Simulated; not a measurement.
# TiGe2 (111): surface energy and levels, part 2 of 2

This session takes TiGe2 and sets out to cut the (111) surface, relax it and get its surface energy and levels.

DFT PBEsol, scalar-relativistic, plane waves, PAW. The steps go on from the part before.

### Step 7. Relaxing the (111) slab

input.yaml

```yaml
crystal:
  lattice:
    - [5.0294405758, 0.0, 0.0]
    - [1.238905691, 4.7821513987, 0.0]
    - [0.0, 0.0, 24.3241085858]
  atoms:
    - { symbol: Ge, position: [0.2616459281, 0.9378266184, 0.308336068] }
    - { symbol: Ti, position: [0.7936205085, 0.808023153, 0.3213087702] }
    - { symbol: Ti, position: [0.3914940113, 0.4106975373, 0.3610179324] }
    - { symbol: Ge, position: [0.9234685917, 0.280894072, 0.3739906345] }
    - { symbol: Ge, position: [0.5213420945, 0.8835684563, 0.4136997967] }
    - { symbol: Ge, position: [0.0552664366, 0.7458497713, 0.4274635546] }
    - { symbol: Ge, position: [0.6531399394, 0.3485241557, 0.4671727168] }
    - { symbol: Ti, position: [0.1851145198, 0.2187206903, 0.4801454189] }
    - { symbol: Ti, position: [0.7829880227, 0.8213950746, 0.5198545811] }
    - { symbol: Ge, position: [0.314962603, 0.6915916093, 0.5328272832] }
    - { symbol: Ge, position: [0.9128361059, 0.2942659936, 0.5725364454] }
    - { symbol: Ge, position: [0.4467604479, 0.1565473087, 0.5863002033] }
    - { symbol: Ge, position: [0.0446339508, 0.759221693, 0.6260093655] }
    - { symbol: Ti, position: [0.5766085312, 0.6294182276, 0.6389820676] }
    - { symbol: Ti, position: [0.174482034, 0.232092612, 0.6786912298] }
    - { symbol: Ge, position: [0.7064566144, 0.1022891466, 0.691663932] }
basis:
  ecutwfc: 420
kpoints:
  mp_grid: { grid: [7, 7, 1] }
hamiltonian:
  xc: pbesol
scf:
  occupations: { method: gaussian, width: 0.1 }
output:
  forces: true
  eigenvalues: true
relax:
  adjacent_minimum: "off"
  f_tol: 0.02
  max_steps: 60
efield:
  axis: 3
  dipole_correction: true
  ramp_width: 0.04
```

The run is started by

```bash
> dft run input.yaml --threads 2 --pin off --max-ram 5120MiB --backend cpu --events-out ev --progress --plain --runs-dir out
```

The program printed:

```text
Warning: RAYON_NUM_THREADS=2 ignored (pool sized by the plan → 2); use --threads N
Engine: dft, aarch64-unknown-linux-gnu
Pseudopotentials: kind: paw
Pseudopotential: Ge, paw, valence charge 14, recommended cutoff 420 eV (normal), Ge.paw
Pseudopotential: Ti, paw, valence charge 12, recommended cutoff 420 eV (normal), Ti.paw
Functional definition: PBEsol
  exchange = pbesol_x
  correlation = pbesol_c
Crystal: 16 atoms, lattice volume = 585.032 Å³
Basis set: ecut = 420 eV, 11477 PW (Γ), exchange–correlation on 72×72×360 points (8 copies of the dense FFT grid, shifted against one another)
Bands: 128, of which v1, the nominal top of the filled ones, is band 106 counted from 1 (105 counted from 0)
Symmetry: 1 space group operations
k-points: 25 of 49 (time reversal used)
Non-local potential: Ge, projectors of the file, l = 0: 2, l = 1: 2, l = 2: 3, l = 3: 1
Non-local potential: Ti, projectors of the file, l = 0: 3, l = 1: 2, l = 2: 3, l = 3: 1
PAW form: soft (Blöchl's): semilocal exchange-correlation on the pseudo side does not see the compensation charge
PAW frozen core: Ge, regenerated for the run's functional, and the local potential with it (the file was generated under x = pbe(κ = 0.804, μ = 0.2195149727645171), c = pbe(β = 0.06672455060314922))
PAW frozen core: Ti, regenerated for the run's functional, and the local potential with it (the file was generated under x = pbe(κ = 0.804, μ = 0.2195149727645171), c = pbe(β = 0.06672455060314922))
PAW one-centre angular grid: Ge, 590 points (default); XC on 64 Gauss nodes
PAW one-centre angular grid: Ti, 590 points (default); XC on 64 Gauss nodes
Initial density: superposition of atomic densities (neutral atoms: chi_scale 0, normalization atom), corrected by the library's trained network
Initial wavefunctions: pseudopotential atomic-orbital guess
Functional: x = pbesol(κ = 0.804, μ = 0.12345679012345678), c = pbesol(β = 0.046)
SCF iter   1: F=—  HF=-57381.470669 eV  |F-HF|=—  |Δ(HF+E_count)|=         —  Δρ=4.25e-3  dr2=9.19e-2  ethr=1.77e-3  p=-0.000 e·Å  D=-6.68e-12 V/Å  ΔV_dip=0.00 eV  dr2_dipole=2.45e-11  V_vac-E_F(+/−)=4.37/4.37 eV  ⟨swp⟩=7.8  Hψ=13444  notcnv=0
efield: sawtooth ramp at fractional position 0.9800 (placed from the atoms, in the widest stretch of the axis that holds none; the zero of the levels goes with the place), width 0.0400; the density the first Hamiltonian is built on has a dipole p = -0.000 e·Å; the dipole correction subtracts the counter field D = -6.68e-12 V/Å, which shifts the + side's vacuum level by +0.00 eV against the − side's; the planar-averaged density in the ramp window peaks in size at 9.7e-6 e/Å³
preconditioner: auto → LDOS  [metal: Δε(μ)=0.019 eV  Ē_g=17.985 eV  σ=0.100 eV  W_gap=0.10  n_scr=116 (ndim 8)  ℏωp=19.7 eV  f_vac=0.509  D(μ)=13.66/eV (n_scr^D=88)  β→1.0]
SCF iter   2: F=—  HF=-57381.474140 eV  |F-HF|=—  |Δ(HF+E_count)|=   3.47e-3  Δρ=2.46e-3  dr2=2.71e-2  ethr=4.33e-5  p=-0.000 e·Å  D=-1.62e-5 V/Å  ΔV_dip=0.00 eV  dr2_dipole=5.35e-10  V_vac-E_F(+/−)=4.18/4.18 eV  ⟨swp⟩=2.7  Hψ=6674  notcnv=0  defer=306
SCF iter   3: F=—  HF=-57381.464486 eV  |F-HF|=—  |Δ(HF+E_count)|=   9.65e-3  Δρ=5.11e-4  dr2=1.95e-3  ethr=1.28e-5  p=-0.000 e·Å  D=-1.10e-5 V/Å  ΔV_dip=0.00 eV  dr2_dipole=1.73e-9  V_vac-E_F(+/−)=4.16/4.16 eV  ⟨swp⟩=3.0  Hψ=5940  notcnv=0  defer=306
SCF iter   4: F=—  HF=-57381.464308 eV  |F-HF|=—  |Δ(HF+E_count)|=   1.78e-4  Δρ=2.01e-4  dr2=3.81e-4  ethr=9.18e-7  p=-0.000 e·Å  D=-6.41e-6 V/Å  ΔV_dip=0.00 eV  dr2_dipole=2.53e-8  V_vac-E_F(+/−)=4.13/4.13 eV  ⟨swp⟩=3.0  Hψ=5527  notcnv=0  defer=306
SCF iter   5: F=—  HF=-57381.464265 eV  |F-HF|=—  |Δ(HF+E_count)|=   4.31e-5  Δρ=5.58e-5  dr2=2.74e-5  ethr=1.80e-7  p=-0.000 e·Å  D=-4.44e-6 V/Å  ΔV_dip=0.00 eV  dr2_dipole=6.75e-9  V_vac-E_F(+/−)=4.11/4.11 eV  ⟨swp⟩=2.0  Hψ=5039  notcnv=0  defer=306
iter 6 did not close the SCF: its close was put off until two iterations running show no level that it waits for move by more than its bar (scf_convergence_deferred on its scf_iter line)
SCF iter   6: F=-57381.464281 eV  HF=-57381.464282 eV  |F-HF|=1.10e-6  |Δ(HF+E_count)|=   1.63e-5  Δρ=2.06e-5  dr2=4.71e-6  ethr=4.72e-9  p=-0.000 e·Å  D=-2.10e-6 V/Å  ΔV_dip=0.00 eV  dr2_dipole=7.02e-10  V_vac-E_F(+/−)=4.11/4.11 eV  ⟨swp⟩=13.2  Hψ=15656  notcnv=0
iter 7 did not close the SCF: its close was put off until two iterations running show no level that it waits for move by more than its bar (scf_convergence_deferred on its scf_iter line)
SCF iter   7: F=-57381.464283 eV  HF=-57381.464283 eV  |F-HF|=2.72e-7  |Δ(HF+E_count)|=   8.86e-7  Δρ=5.32e-6  dr2=3.12e-7  ethr=2.22e-9  p=-0.000 e·Å  D=-1.02e-6 V/Å  ΔV_dip=0.00 eV  dr2_dipole=8.85e-11  V_vac-E_F(+/−)=4.11/4.11 eV  ⟨swp⟩=3.4  Hψ=10874  notcnv=0
SCF iter   8: F=-57381.464283 eV  HF=-57381.464283 eV  |F-HF|=5.57e-9  |Δ(HF+E_count)|=   3.39e-7  Δρ=2.65e-6  dr2=7.70e-8  ethr=1.47e-10  p=-0.000 e·Å  D=-4.72e-7 V/Å  ΔV_dip=0.00 eV  dr2_dipole=9.24e-13  V_vac-E_F(+/−)=4.11/4.11 eV  ⟨swp⟩=2.1  Hψ=8700  notcnv=0
SCF 1 converged in 8 iterations: F = -57381.464283 eV  dr2 = 7.70e-8
relax step   1: F+E_penalty+E_count = -57381.46428285 eV  Δ(F+E_penalty+E_count) = +0.000e0 eV  max|allowed force component| = 1.172e0 eV/Å  Δτ_max = 0.0000 Å  (8 SCF iters, dr2 threshold 1.00e-5 eV, accepted)
[... 12 lines left out ...]
relax step   2: F+E_penalty+E_count = -57382.03089933 eV  Δ(F+E_penalty+E_count) = -5.666e-1 eV  max|allowed force component| = 4.970e-1 eV/Å  Δτ_max = 0.1993 Å  (6 SCF iters, dr2 threshold 8.59e-5 eV, accepted)
[... 9 lines left out ...]
relax step   3: F+E_penalty+E_count = -57382.20070738 eV  Δ(F+E_penalty+E_count) = -1.698e-1 eV  max|allowed force component| = 1.460e-1 eV/Å  Δτ_max = 0.1766 Å  (6 SCF iters, dr2 threshold 1.54e-5 eV, accepted)
[... 9 lines left out ...]
relax step   4: F+E_penalty+E_count = -57382.21626846 eV  Δ(F+E_penalty+E_count) = -1.556e-2 eV  max|allowed force component| = 6.441e-2 eV/Å  Δτ_max = 0.0661 Å  (6 SCF iters, dr2 threshold 1.84e-6 eV, accepted)
[... 10 lines left out ...]
relax step   5: F+E_penalty+E_count = -57382.22000818 eV  Δ(F+E_penalty+E_count) = -3.740e-3 eV  max|allowed force component| = 2.425e-2 eV/Å  Δτ_max = 0.0173 Å  (7 SCF iters, accepted)
[... 8 lines left out ...]
relax step   6: F+E_penalty+E_count = -57382.22050658 eV  Δ(F+E_penalty+E_count) = -4.984e-4 eV  max|allowed force component| = 8.029e-3 eV/Å  Δτ_max = 0.0064 Å  (5 SCF iters, accepted)
SCF converged after 5 iterations
Free energy (F): -57382.220507 eV
Harris-Foulkes:  -57382.220506 eV  (|F-HF|=1.01e-7)
Internal energy: -57382.169728 eV  (E = F + TS)
E sigma→0 (E₀):  -57382.195117 eV
Entropy (-TS):   -0.050779 eV (-3.174 meV/atom)
Fermi energy:    3.638449 eV
Dipole field:    D = -0.000005 V/Å  (p = -0.000015 e·Å, saw-weighted, corrected)
Work function:   Φ+ = 4.1754 eV   Φ− = 4.1753 eV
Levels:          The Fermi level and band energies are counted from a zero that moves with the ramp; work functions are not
--- Per-component energies (eV) ---
  E_band       = -3758.535773
  E_kinetic    = 2760.870370
  E_local      = -250812.041846  (includes V_loc(G=0)·N_el)
  E_nonlocal   = 4254.161101
  E_hartree    = 122784.862784
  E_xc         = -1338.806846
  E_vxc        = -1387.763737  (∫ρ·V_xc dr)
  E_paw        = -25919.969900  (= ΣΔE_a)
  E_vpaw       = -4143.497838  (= ΣTr[D̂ρ^β])
  E_aug_tail   = 0.003622  (compensation charges beyond the density's cutoff)
  E_efield     = 0.000000  (sawtooth field / dipole correction)
  E_vefield    = 0.000000  (∫n·V_field dr)
  E_ewald      = 90878.735319
  E_core_change = 10.015668  (= ΣΔE_core)
  E_smearing   = -0.050779  (= −TS)
  E_closure    = -0.000000  (closes the sum)
  Σ components = -57382.220507   (vs F -57382.220507, Δ=0.00e0)
--- Forces (eV/Å), atoms counted from 1 ---
  atom   1  Ge    -0.00109273     0.00310639    -0.00302724
  atom   2  Ti     0.00204217     0.00712212    -0.00210009
  atom   3  Ti    -0.00473538    -0.00542889     0.00441780
  atom   4  Ge    -0.00126587    -0.00563250    -0.00630884
  atom   5  Ge    -0.00145711     0.00286131     0.00403945
  atom   6  Ge    -0.00077990     0.00114711     0.00575834
  atom   7  Ge    -0.00031120     0.00524929     0.00276393
  atom   8  Ti     0.00267109    -0.00027059     0.00802896
  atom   9  Ti    -0.00266375     0.00027400    -0.00802248
  atom  10  Ge     0.00031051    -0.00524268    -0.00276404
  atom  11  Ge     0.00079596    -0.00114584    -0.00575319
  atom  12  Ge     0.00144103    -0.00286785    -0.00404990
  atom  13  Ge     0.00126593     0.00563325     0.00630853
  atom  14  Ti     0.00472964     0.00541838    -0.00442921
  atom  15  Ti    -0.00203239    -0.00712668     0.00209562
  atom  16  Ge     0.00108480    -0.00309847     0.00304134
  max |Σ_I F_I| component: 2.82e-6 eV/Å
--- Band table (eV; the first three rows and the last of 25) ---
  k-point 0: bands = ["-53.0021", "-53.0021", "-52.8241", "-52.8238", "-52.8097", "-52.7972", "-29.5512", "-29.5511", "-29.3801", "-29.3801", "-29.3076", "-29.3075", "-29.3011", "-29.3007", "-29.2457", "-29.2437", "-29.2369", "-29.2150", "-29.1942", "-29.1747", "-29.1586", "-29.1521", "-29.1496", "-29.1441", "-20.6719", "-20.6706", "-20.6324", "-20.6309", "-20.6249", "-20.6235", "-20.5909", "-20.5852", "-20.5739", "-20.5706", "-20.5545", "-20.5470", "-20.5443", "-20.5334", "-20.5210", "-20.5140", "-20.5027", "-20.5025", "-20.4935", "-20.4929", "-20.4865", "-20.4828", "-20.4765", "-20.4750", "-20.4691", "-20.4639", "-20.4544", "-20.4543", "-20.4461", "-20.4370", "-20.3939", "-20.3938", "-20.3620", "-20.3617", "-20.3130", "-20.3125", "-20.3015", "-20.3014", "-20.2838", "-20.2838", "-20.2728", "-20.2728", "-20.2474", "-20.2473", "-20.2283", "-20.2283", "-20.2142", "-20.2142", "-20.1790", "-20.1790", "-8.6856", "-7.9069", "-6.2013", "-5.2395", "-4.1955", "-3.8867", "-3.6902", "-3.5998", "-2.6770", "-1.8726", "-0.7263", "-0.5277", "-0.5189", "-0.3395", "0.3352", "0.8052", "0.9937", "1.3137", "1.4460", "1.5554", "1.7232", "1.8940", "2.1199", "2.2407", "2.4082", "2.4434", "2.5593", "2.5647", "2.7634", "3.1102", "3.2041", "3.3345", "3.4037", "3.6785", "3.9865", "4.2774", "4.4039", "4.5231", "4.7759", "4.9725", "5.3213", "5.3232", "5.6126", "5.8649", "5.9774", "5.9922", "6.1122", "6.1917", "6.2759", "6.4273", "6.4663", "6.5549", "6.7919", "6.8015"]
[... 3 lines left out ...]
--- Relaxed structure (6 steps of the walk, 6 accepted, 0 SCFs on fresh bases) ---
  F+E_penalty+E_count = -57382.22050658 eV   max|allowed force component| = 8.029e-3 eV/Å
  atoms:
    - { symbol: Ge, position: [0.2949156204690996, 0.9035356982312741, 0.30885198561592514] }
    - { symbol: Ti, position: [0.8057204747468005, 0.8139083630790738, 0.3278259707266422] }
    - { symbol: Ti, position: [0.39052144836729435, 0.4035418232201073, 0.362156868518775] }
    - { symbol: Ge, position: [0.9181619863758206, 0.28634260746630513, 0.3562183368567538] }
    - { symbol: Ge, position: [0.5071070768728679, 0.886424682059758, 0.41322587877097805] }
    - { symbol: Ge, position: [0.04954407151651749, 0.7365541552256243, 0.4285286549770787] }
    - { symbol: Ge, position: [0.6515726662481208, 0.3526690989815098, 0.4642948226507154] }
    - { symbol: Ti, position: [0.18059964618710572, 0.2197376883605372, 0.47817975346513525] }
    - { symbol: Ti, position: [0.7875026751464322, 0.8203779712868435, 0.5218202805583414] }
    - { symbol: Ge, position: [0.3165297646665225, 0.6874464363980338, 0.5357051780897988] }
    - { symbol: Ge, position: [0.9185580471365821, 0.3035615100195484, 0.5714713379030029] }
    - { symbol: Ge, position: [0.460995462861969, 0.15369131325145793, 0.5867741628934046] }
    - { symbol: Ge, position: [0.04994088839705438, 0.753773111462406, 0.6437816100175382] }
    - { symbol: Ti, position: [0.5775812079981709, 0.6365741965784049, 0.6378432041892381] }
    - { symbol: Ti, position: [0.16238208039908497, 0.22620758961171486, 0.6721740357730879] }
    - { symbol: Ge, position: [0.673187222410557, 0.13657987446740216, 0.6911479189935857] }
```

It took 17 min on 2 threads of Arm Neoverse V2, shared host; peak memory 2 GiB.

Relaxation path:

| step | E - E(step 1) (eV/cell) | largest force component (eV/Å) |
| --- | --- | --- |
| 1 | 0.0000 | 1.1720 |
| 2 | -0.5666 | 0.4970 |
| 3 | -0.7364 | 0.1460 |
| 4 | -0.7520 | 0.0644 |
| 5 | -0.7557 | 0.0242 |
| 6 | -0.7562 | 0.0080 |

Step 1 is the start.

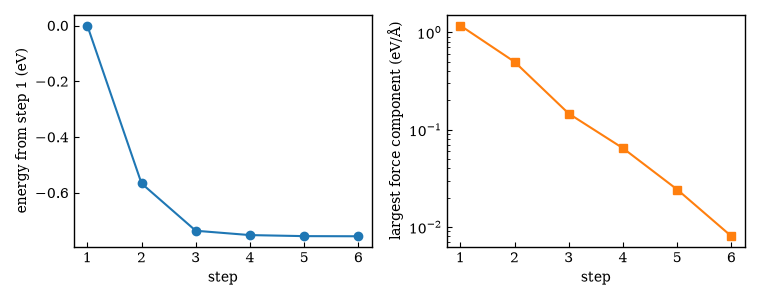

Energy and largest force along the relaxation.

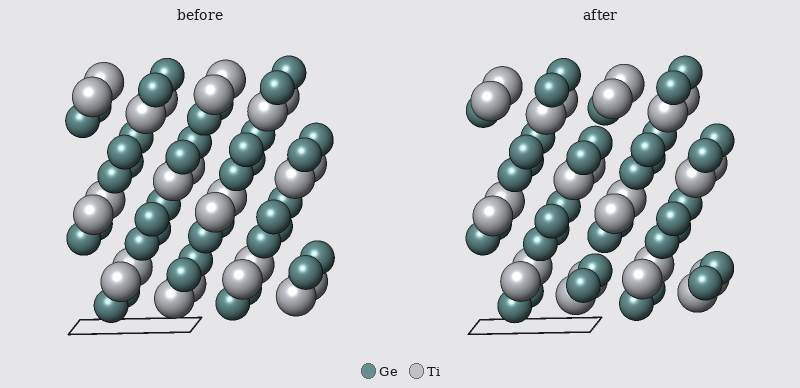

Before and after, at one scale.

This gives work function 4.18 eV.

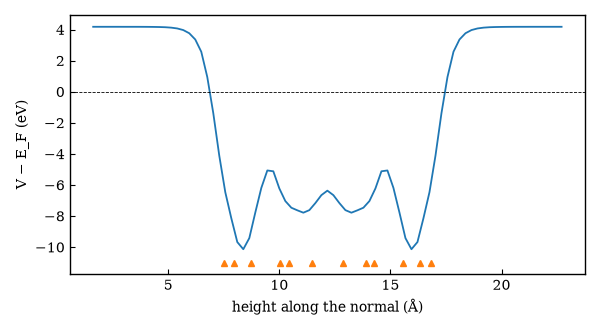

Plane-averaged electrostatic potential energy of an electron across the slab, counted from the Fermi level; triangles mark the atomic planes. The flat parts are the vacuum levels.

### Step 8. What the (111) slab gives

|  | as cut | relaxed |
| --- | --- | --- |
| work function | 4.11 eV | 4.18 eV |
| dipole along +c (e·Å/cell) | 0.000 | 0.000 |

Spacings of the planes, from the bottom up:

| plane | atoms | spacing to the next, as cut (Å) | relaxed (Å) | change (%) | rumpling (Å) |
| --- | --- | --- | --- | --- | --- |
| 1 | Ge | 0.316 | 0.462 | +46.3 | 0.000 |
| 2 | Ti | 0.966 | 0.835 | -13.5 | 0.000 |
| 3 | Ti | 0.316 | -0.144 | -145.8 | 0.000 |
| 4 | Ge | 0.966 | 1.387 | +43.6 | 0.000 |
| 5 | Ge | 0.335 | 0.372 | +11.2 | 0.000 |
| 6 | Ge | 0.966 | 0.870 | -9.9 | 0.000 |
| 7 | Ge | 0.316 | 0.338 | +7.0 | 0.000 |
| 8 | Ti | 0.966 | 1.062 | +9.9 | 0.000 |
| 9 | Ti | 0.316 | 0.338 | +7.0 | 0.000 |
| 10 | Ge | 0.966 | 0.870 | -9.9 | 0.000 |
| 11 | Ge | 0.335 | 0.372 | +11.2 | 0.000 |
| 12 | Ge | 0.966 | 1.387 | +43.6 | 0.000 |
| 13 | Ge | 0.316 | -0.144 | -145.8 | 0.000 |
| 14 | Ti | 0.966 | 0.835 | -13.5 | 0.000 |
| 15 | Ti | 0.316 | 0.462 | +46.3 | 0.000 |
| 16 | Ge |  |  |  | 0.000 |

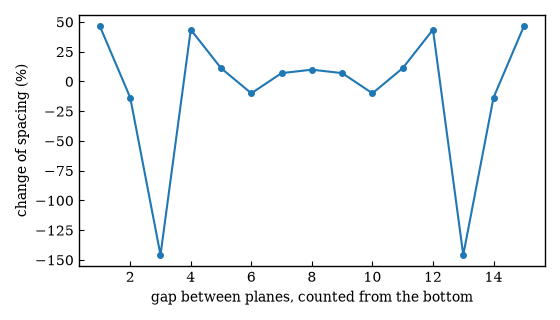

Change of each interlayer spacing on relaxation.

### Step 9. Summary of results

This closing draws on all 2 parts.

| quantity | value |
| --- | --- |
| slab (111), cut with Ge on top | not stoichiometric |
| work function, (111), cut with Ge on top | 4.18 eV |

In words: The outermost spacing at the top of (111) expands by 46.3 %, and relaxation gains 0.255 J/m² a face. Another spacing, gap 3 from the bottom, changes more, by -145.8 %. The slab's composition (Ti3Ge5) differs from the bulk's, so its surface energy depends on the chemical potentials and is not given. Inner planes relax by over 3 % too, so the slab is too thin to hold a bulk-like region.
